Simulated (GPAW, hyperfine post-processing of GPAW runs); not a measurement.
# Reading the 23Na spectrum of NaCoF3

Calculated values: DFT, revPBE+U, plane-wave PAW, GPAW setups, collinear spin, scalar-relativistic (GPAW), contact and point-dipole shifts scaled to 320 K with Θ = 0 K (a pure Curie law); spin-only moments, above the ordering temperature.

```cif
data_structure
_symmetry_space_group_name_H-M 'P 1'
_symmetry_Int_Tables_number 1
_cell_length_a 5.1813
_cell_length_b 5.1813
_cell_length_c 7.4360
_cell_angle_alpha 90.000
_cell_angle_beta 90.000
_cell_angle_gamma 145.848
_cell_volume 112.07
loop_
_atom_site_label
_atom_site_type_symbol
_atom_site_fract_x
_atom_site_fract_y
_atom_site_fract_z
_atom_site_occupancy
Co1 Co 0.00000 0.00000 0.00000 1
Co2 Co 0.00000 0.00000 0.50000 1
Na3 Na 0.25223 0.74777 0.75056 1
Na4 Na 0.74777 0.25223 0.24944 1
F5 F 0.63414 0.36586 0.93783 1
F6 F 0.36586 0.63414 0.06217 1
F7 F 0.63335 0.36665 0.56225 1
F8 F 0.36665 0.63335 0.43775 1
F9 F 0.92076 0.07924 0.75035 1
F10 F 0.07924 0.92076 0.24965 1
```

23Na MAS at 4.7 T (53.0 MHz), 40 kHz, 320 K; contact and dipolar shift alone, no orbital or quadrupolar part; lines under 1.5 % of the strongest are left out. NMR lines, with heights relative to the strongest:

| position (ppm) | intensity |
| --- | --- |
| 95.6 | 13 |
| 850.8 | 100 |
| 1606.1 | 10 |
| 2361.3 | 2.5 |

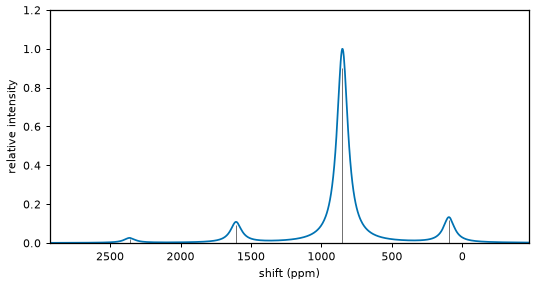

The NMR spectrum, broadened with Lorentzians of width 94 ppm; bars mark the lines.

Q: Find the isotropic shifts among the lines and assign them to the Na sites.

Sidebands are spaced by 755 ppm (the spinning rate over the resonance of 53.0 MHz). An isotropic line need not be the tallest: it is the area-weighted centre of its own family of sidebands, and the one that stays put when the rate is changed. Isotropic shifts: 851 ppm for atom 3 and the 1 atom equivalent to it (10 Co through links of 89 to 95° (8), 107° (4) and 157° (4)), reduced anisotropy 912 ppm.

The run (GPAW, SCF, revPBE+U, spin-polarised, NaCoF3, 10 atoms, k-mesh 7×7×3, cutoff 500 eV) took 4.3 min on 4 MPI ranks of Arm Neoverse V2, shared host.

[Logs are printed without paths, hosts, clocks, repeated set-up lines and the standing remarks that a program may print on its own settings, such as how far it seeks lower states.]

[Hosts, paths, dates, database ids (printed as entryN), source tags and the programs' standing remarks are cut or masked in the printed files.]
